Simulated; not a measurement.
# CdNi3N (Pm-3m): relaxing the cell for a phonon run

Aim: bring CdNi3N (Pm-3m) to small forces and stress, as phonons need.

Main program and level: unnamed code; DFT PBEsol, scalar-relativistic, plane waves, PAW; PAW set soft_1.

**1. Set-up**

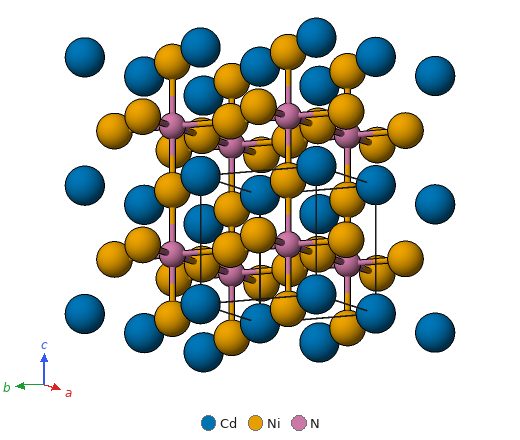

The starting structure, seen from a free direction (cadmium blue, nickel orange, nitrogen pink). 2×2×2 cells are drawn. Some periodic images of atoms are drawn too.

Structure file:

```cif
data_structure
_symmetry_space_group_name_H-M 'Pm-3m'
_symmetry_Int_Tables_number 221
_cell_length_a 3.8483
_cell_length_b 3.8483
_cell_length_c 3.8483
_cell_angle_alpha 90.000
_cell_angle_beta 90.000
_cell_angle_gamma 90.000
_cell_volume 56.99
loop_
_atom_site_label
_atom_site_type_symbol
_atom_site_symmetry_multiplicity
_atom_site_Wyckoff_symbol
_atom_site_fract_x
_atom_site_fract_y
_atom_site_fract_z
_atom_site_occupancy
Cd1 Cd 1 a 0.00000 0.00000 0.00000 1
Ni1 Ni 3 c 0.00000 0.50000 0.50000 1
N1 N 1 b 0.50000 0.50000 0.50000 1
```

**2. Probe on a coarse mesh**

First a cheap look: the gap decides the mesh and the occupations, the pressure tells how far the cell has to move.

input.yaml

```yaml
crystal:
  lattice:
    - [3.8483, 0.0, 0.0]
    - [0.0, 3.8483, 0.0]
    - [0.0, 0.0, 3.8483]
  atoms:
    - { symbol: Cd, position: [0.0, 0.0, 0.0] }
    - { symbol: Ni, position: [0.0, 0.5, 0.5] }
    - { symbol: Ni, position: [0.5, 0.0, 0.5] }
    - { symbol: Ni, position: [0.5, 0.5, 0.0] }
    - { symbol: "N", position: [0.5, 0.5, 0.5] }
kpoints:
  mp_grid: { grid: [6, 6, 6] }
hamiltonian:
  xc: pbesol
  pseudopotentials: { kind: paw, paw: { folder: soft_1 }, xc_functional: pbe }
scf:
  occupations: { method: gaussian, width: 0.1 }
output:
  forces: true
  stress: true
  eigenvalues: true
```

Command:

```bash
> dft run input.yaml --threads 4 --pin off --max-ram 10240MiB --backend cpu --events-out ev --progress --plain --runs-dir out
```

Numbers of over 12 decimals in the logs are rounded to 6 here.

What it wrote:

```text
Engine: dft, aarch64-unknown-linux-gnu
Pseudopotentials: kind: paw
Pseudopotential: Cd, paw, valence charge 20, recommended cutoff 420 eV (normal), soft_1/Cd.paw
Pseudopotential: Ni, paw, valence charge 18, recommended cutoff 420 eV (normal), soft_1/Ni.paw
Pseudopotential: N, paw, valence charge 5, recommended cutoff 420 eV (normal), soft_1/N.paw
Functional definition: PBEsol
[...]
k-point 0: bands = [... 36 lower, 16.4928, 16.4928, 16.4928, 16.7260, 18.3775, 20.9091, 20.9091, 20.9091, ... 4 higher]
  k-point 1: bands = [... 36 lower, 16.4931, 16.5067, 16.5067, 16.6329, 18.5678, 19.8381, 21.2447, 21.2447, ... 4 higher]
  k-point 2: bands = [... 36 lower, 16.3847, 16.4935, 16.5521, 16.5521, 18.7099, 19.2797, 21.9227, 21.9227, ... 4 higher]
  k-point 19: bands = [... 36 lower, 16.2442, 16.5328, 16.5328, 16.5328, 18.1090, 18.1090, 18.1090, 20.1456, ... 4 higher]
[key lines of the parts left out:]
SCF converged after 10 iterations
Free energy (F): -25978.245461 eV
Fermi energy:    17.097706 eV
P = ⅓ Tr σ = -7.6994 GPa (-76.994 kbar)
```

The job ended after 1.7 s (4 threads of Arm Neoverse V2, shared host; peak memory 0.37 GiB; 4.4 s of CPU time).

This run has no spin polarisation although its electron count is odd.

Numbers from this step:

- pressure: -7.699 GPa
- volume per atom: 11.40 Å³
- gap on the k-mesh: 0 eV

The coarse mesh shows no gap and a pressure of -7.7 GPa.

**3. Bringing the structure to rest**

Harmonic phonons are second derivatives at a point where the forces vanish, and they are wanted at zero stress, so atoms and cell are relaxed first.

input.yaml, as its differences from that of step 2:

```diff
@@ -12,3 +12,3 @@
 kpoints:
-  mp_grid: { grid: [6, 6, 6] }
+  mp_grid: { grid: [10, 10, 10] }
 hamiltonian:
@@ -22 +22,6 @@
   eigenvalues: true
+relax:
+  adjacent_minimum: "off"
+  f_tol: 0.005
+  max_steps: 80
+  cell: { stress_tol: 0.05 }
```

What it wrote:

```text
[...]
Crystal: 5 atoms, lattice volume = 56.991 Å³
Basis set: ecut = 420 eV, 1141 PW (Γ), exchange–correlation on 54×54×54 points (8 copies of the dense FFT grid, shifted against one another)
Bands: 48, of which v1, the nominal top of the filled ones, is band 40 counted from 1 (39 counted from 0)
Symmetry: 48 space group operations
[...]
k-points: 56 of 1000
[...]
SCF iter   1: F=—  HF=-25979.458484 eV  |F-HF|=—  |Δ(HF+E_count)|=         —  Δρ=1.18e-1  dr2=6.18e0  ethr=3.10e-3  ⟨swp⟩=5.8  Hψ=8535  notcnv=0  defer=23
[...]
SCF iter  10: F=-25978.237333 eV  HF=-25978.237333 eV  |F-HF|=1.89e-9  |Δ(HF+E_count)|=   2.22e-8  Δρ=2.27e-6  dr2=2.56e-9  ethr=1.27e-10  ⟨swp⟩=4.1  Hψ=8393  notcnv=0
SCF 1 converged in 10 iterations: F = -25978.237333 eV  dr2 = 2.56e-9
[...]
relax step   1: F+E_penalty+E_count = -25978.23733285 eV  Δ(F+E_penalty+E_count) = +0.000e0 eV  max|allowed force component| = 2.638e-28 eV/Å  Δτ_max = 0.0000 Å  P = -7.707 GPa  Ω = 56.991 Å³  (10 SCF iters, dr2 threshold 1.00e-7 eV, accepted)
Crystal: 5 atoms, lattice volume = 55.600 Å³
Basis set: ecut = 420 eV, 1045 PW (Γ), exchange–correlation on 54×54×54 points (8 copies of the dense FFT grid, shifted against one another)
[...]
iter 1 solved again at ethr=5.45e-6 eV; its pass at ethr=3.10e-3 eV (dr2=4.31e-3 eV) is discarded
[...]
SCF iter   6: F=-25978.286235 eV  HF=-25978.286235 eV  |F-HF|=2.22e-7  |Δ(HF+E_count)|=   6.51e-8  Δρ=1.98e-5  dr2=2.12e-7  ethr=6.33e-10  ⟨swp⟩=6.1  Hψ=11638  notcnv=0
SCF 2 converged in 6 iterations: F = -25978.286235 eV  dr2 = 2.12e-7
[...]
relax step   2: F+E_penalty+E_count = -25978.28623516 eV  Δ(F+E_penalty+E_count) = -4.890e-2 eV  max|allowed force component| = 2.004e-29 eV/Å  Δτ_max = 0.0000 Å  P = -3.135 GPa  Ω = 55.600 Å³  energy of the carried Pulay correction = +1.351e-3 eV  (6 SCF iters, dr2 threshold 5.00e-7 eV, accepted)
Crystal: 5 atoms, lattice volume = 54.685 Å³
[...]
SCF iter   6: F=-25978.295495 eV  HF=-25978.295496 eV  |F-HF|=1.33e-7  |Δ(HF+E_count)|=   2.98e-8  Δρ=1.36e-5  dr2=1.10e-7  ethr=6.33e-10  ⟨swp⟩=5.4  Hψ=11335  notcnv=0
SCF 3 converged in 6 iterations: F = -25978.295495 eV  dr2 = 1.10e-7
relax step   3: F+E_penalty+E_count = -25978.29549543 eV  Δ(F+E_penalty+E_count) = -9.260e-3 eV  max|allowed force component| = 1.283e-29 eV/Å  Δτ_max = 0.0000 Å  P = +0.262 GPa  Ω = 54.685 Å³  energy of the carried Pulay correction = +2.258e-3 eV  (6 SCF iters, dr2 threshold 5.00e-7 eV, accepted)
[...]
relax step   4: F+E_penalty+E_count = -25978.29548401 eV  Δ(F+E_penalty+E_count) = +1.141e-5 eV  max|allowed force component| = 9.834e-30 eV/Å  Δτ_max = 0.0000 Å  P = +0.002 GPa  Ω = 54.752 Å³  energy of the carried Pulay correction = +2.190e-3 eV  (6 SCF iters, dr2 threshold 1.72e-7 eV, accepted)
[...]
SCF iter   7: F=-25978.293530 eV  HF=-25978.293530 eV  |F-HF|=3.27e-11  |Δ(HF+E_count)|=  2.55e-11  Δρ=1.36e-7  dr2=2.70e-11  ethr=1.00e-12  ⟨swp⟩=4.2  Hψ=9699  notcnv=0
SCF 5 converged in 7 iterations: F = -25978.293530 eV  dr2 = 2.70e-11
relax step   5: F+E_penalty+E_count = -25978.29352959 eV  Δ(F+E_penalty+E_count) = +1.954e-3 eV  max|allowed force component| = 8.152e-30 eV/Å  Δτ_max = 0.0000 Å  P = -0.020 GPa  Ω = 54.752 Å³  stress off target by 1.98e-2 GPa  SCF on the basis re-selected at this cell (its energy is not comparable with the rows above)  (7 SCF iters)
basis re-selected at this cell: Δ(F+E_penalty+E_count) = +1.954e-3 eV, ΔP = -0.022 GPa vs the last step (what re-selecting the basis moved, of the pressure what is left beyond the Pulay correction that the steps carried, after the strain that the cell walked since its last selection, with what the two solves' SCF thresholds leave and, on support functions, any second-order correction that the steps lacked; it is no m [...]
SCF converged after 7 iterations
Free energy (F): -25978.293530 eV
[...]
Internal energy: -25978.281112 eV  (E = F + TS)
E sigma→0 (E₀):  -25978.287321 eV
Entropy (-TS):   -0.012417 eV (-2.483 meV/atom)
Fermi energy:    18.002589 eV
[...]
--- Stress (GPa, compression-positive) ---
       -0.019832      -0.000000       0.000000
       -0.000000      -0.019832       0.000000
        0.000000       0.000000      -0.019832
  P = ⅓ Tr σ = -0.0198 GPa (-0.198 kbar)
--- Band table (eV; the first three rows and the last of 56) ---
  k-point 0: bands = [... 36 lower, 17.3709, 17.3709, 17.3709, 17.5987, 19.4542, 21.8748, 21.8748, 21.8748, ... 4 higher]
  k-point 1: bands = [... 36 lower, 17.3710, 17.3757, 17.3757, 17.5624, 19.5253, 21.3488, 22.0109, 22.0109, ... 4 higher]
  k-point 2: bands = [... 36 lower, 17.3712, 17.3921, 17.3921, 17.4564, 19.7111, 20.6080, 22.3645, 22.3645, ... 4 higher]
  k-point 55: bands = [... 36 lower, 17.0926, 17.4020, 17.4020, 17.4020, 19.0977, 19.0977, 19.0977, 21.2456, ... 4 higher]
--- Relaxed structure (4 steps of the walk, 4 accepted, 1 SCFs on fresh bases) ---
  F+E_penalty+E_count = -25978.29352959 eV   max|allowed force component| = 8.152e-30 eV/Å   (the final SCF, on the basis selected at the relaxed cell)
  cell:  # Å, volume = 54.7520 Å³
    - [3.797227, 0, 0]
    - [0, 3.797227, 0]
    - [0, 0, 3.797227]
  atoms:
    - { symbol: Cd, position: [0, 0, 0] }
    - { symbol: Ni, position: [0, 0.5, 0.5] }
    - { symbol: Ni, position: [0.5, 0, 0.5] }
    - { symbol: Ni, position: [0.5, 0.5, 0] }
    - { symbol: N, position: [0.5, 0.5, 0.5] }
```

It took 12 s on 4 threads; peak memory 0.44 GiB.

The steps of the relaxation:

```tsv
step	energy less that of the first step (eV)	largest force component (eV/Å)	pressure (GPa)	volume (Å³)
1	0.0000	0.0000	-7.71	56.99
2	-0.0489	0.0000	-3.14	55.60
3	-0.0582	0.0000	0.26	54.68
4	-0.0582	0.0000	0.00	54.75
5*	-0.0562	0.0000	-0.02	54.75
```

Relaxation steps marked * repeat the geometry before them on a plane-wave basis chosen anew for their cell, so energy and pressure can jump there.

The run keeps the 48 symmetry operations that it works with, so distortions that break them were not tested.

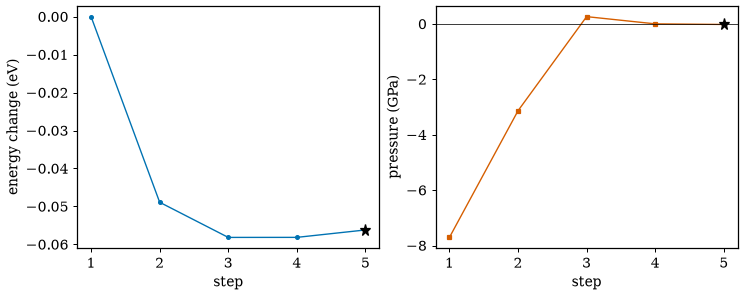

Energy and pressure along the relaxation. Stars mark steps on a basis chosen anew.

```tsv
conventional cell, symmetrised	before	after	change
a (Å)	3.848	3.797	-1.3 %
b (Å)	3.848	3.797	-1.3 %
c (Å)	3.848	3.797	-1.3 %
volume (Å³/atom)	11.40	10.95	-3.9 %
```

Final coordinates:

```xyz
5
Lattice="3.7972 0.0000 0.0000 0.0000 3.7972 0.0000 0.0000 0.0000 3.7972" Properties=species:S:1:pos:R:3 pbc="T T T"
Cd    0.0000    0.0000    0.0000
Ni    0.0000    1.8986    1.8986
Ni    1.8986    0.0000    1.8986
Ni    1.8986    1.8986    0.0000
N     1.8986    1.8986    1.8986
```

This step gave:

| Quantity | Value |
| --- | --- |
| pressure | -0.01983 GPa |
| volume per atom | 10.95 Å³ |

In this step the volume went from 11.40 to 10.95 Å³/atom.

**4. Tight relaxation**

Phonons need a cell at rest on their own settings, so the relaxation is repeated with tight tolerances on forces and stress on the k mesh and occupations of the first response run.

input.yaml, the sections that differ from step 3:

```yaml
crystal:
  lattice:
    - [3.797227455, 0.0, 0.0]
    - [0.0, 3.797227455, 0.0]
    - [0.0, 0.0, 3.797227455]
  atoms:
    - { symbol: Cd, position: [0.0, 0.0, 0.0] }
    - { symbol: Ni, position: [0.0, 0.5, 0.5] }
    - { symbol: Ni, position: [0.5, 0.0, 0.5] }
    - { symbol: Ni, position: [0.5, 0.5, 0.0] }
    - { symbol: "N", position: [0.5, 0.5, 0.5] }
kpoints:
  mp_grid: { grid: [12, 12, 12] }
scf:
  occupations: { method: methfessel_paxton, width: 0.2 }
relax:
  adjacent_minimum: "off"
  f_tol: 0.001
  max_steps: 60
  cell: { stress_tol: 0.01 }
# hamiltonian, output: as in step 3
```

What it wrote:

```text
[...]
Crystal: 5 atoms, lattice volume = 54.752 Å³
Basis set: ecut = 420 eV, 1045 PW (Γ), exchange–correlation on 54×54×54 points (8 copies of the dense FFT grid, shifted against one another)
Bands: 48, of which v1, the nominal top of the filled ones, is band 40 counted from 1 (39 counted from 0)
Symmetry: 48 space group operations
[...]
k-points: 84 of 1728
[...]
--- Relaxed structure (3 steps of the walk, 3 accepted, 1 SCFs on fresh bases) ---
[...]
cell:  # Å, volume = 54.7414 Å³
    - [3.796982, 0, 0]
    - [0, 3.796982, 0]
    - [0, 0, 3.796982]
  atoms:
    - { symbol: Cd, position: [0, 0, 0] }
    - { symbol: Ni, position: [0, 0.5, 0.5] }
    - { symbol: Ni, position: [0.5, 0, 0.5] }
    - { symbol: Ni, position: [0.5, 0.5, 0] }
    - { symbol: N, position: [0.5, 0.5, 0.5] }
[key lines of the parts left out:]
SCF converged after 8 iterations
Free energy (F): -25978.281553 eV
Fermi energy:    18.008098 eV
P = ⅓ Tr σ = -0.0005 GPa (-0.005 kbar)
```

Run time: 12 s. Hardware: 4 threads; peak memory 0.49 GiB; 46 s of CPU time.

Little changed from the start: no atom moved by 0.005 Å and no cell edge by 0.1 %.

This step gave:

- pressure: -4.58e-4 GPa

The forces vanish by symmetry and the pressure is 0.000 GPa, within the tolerances set. The cell now holds 10.95 Å³/atom.

**5. Outcome**

| Quantity | Value |
| --- | --- |
| space group after relaxation (within 0.01 Å) | Pm-3m |
| lattice constant a | 3.797 Å |
| lattice constant b | 3.797 Å |
| lattice constant c | 3.797 Å |
| volume per atom | 10.9 Å³ |

In words: The forces vanish by symmetry and the pressure is 0.000 GPa, within the tolerances set. The cell now holds 10.95 Å³/atom. The relaxation keeps the symmetry of its start, so it says nothing on stability against lower symmetry. The runs are without spin polarisation, although the cell has an odd electron count. The PAW files were made for PBE and serve the other functionals too.

[Logs are printed without paths, hosts, clocks, repeated set-up lines and the standing remarks that a program may print on its own settings, such as how far it seeks lower states.]

[Hosts, paths, dates, database ids (printed as entryN), source tags and the programs' standing remarks are cut or masked in the printed files.]
